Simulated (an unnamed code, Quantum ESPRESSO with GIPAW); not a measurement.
# Second-order quadrupolar lines: ¹⁷O in K₂CO₃

K₂CO₃, monoclinic, space group C2/c (No. 15). GIPAW with PBE, as programmed for Quantum ESPRESSO, gave the shielding tensors, with the atoms as given. The field gradients at the nuclei come from a PBE calculation by the unnamed code on the same atoms. ¹⁷O has spin 5/2. Drawn is its central transition under fast spinning, to second order in the quadrupolar coupling, with 6.7 ppm of broadening; dotted lines mark the isotropic shifts.

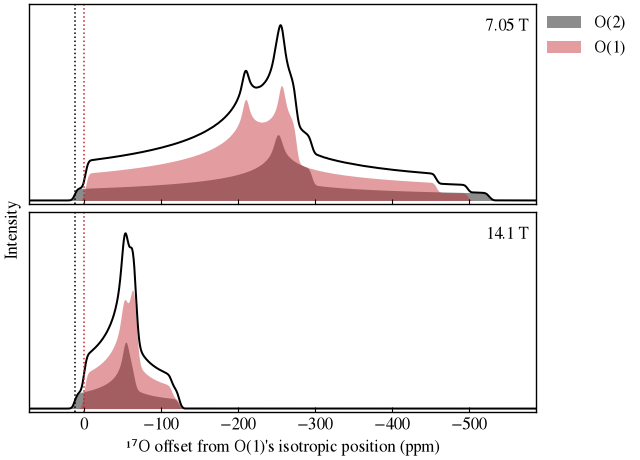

| site | neighbours | atoms in the computed cell | offset (ppm) | C_Q (MHz) | η |
| --- | --- | --- | --- | --- | --- |
| O(2) | one C and four K at 1.30 to 2.86 Å | 2 | 11.4 | 7.17 | 0.98 |
| O(1) | one C and five K at 1.25 to 3.31 Å | 4 | 0.0 | 7.05 | 0.81 |

Each site gives one such line: its steps and horns come from crystallites in all orientations, not from several sites. The second-order effect pulls the line to the right of its isotropic position, the centre of gravity of O(2) by 246.0 ppm at 7.05 T and by 61.5 ppm at 14.1 T. In ppm it falls with the square of the field, so the line also narrows by the same factor, 4.0.

Wall times in the study that this comes from, which may hold more runs than are used here (PBE, K2CO3, 12 atoms), on shared hosts:

| program | run | k-mesh | cutoff | hardware | wall time |
| --- | --- | --- | --- | --- | --- |
| unnamed code | SCF and fields at the nuclei | 4×4×3 | 420 eV | 4 threads of Arm Neoverse V2 | 2.3 s |

Each time is that of one step. Some steps read the files of earlier runs, which need not all be listed here.

[This study's Quantum ESPRESSO runs used a patched development version (8.0dev).]
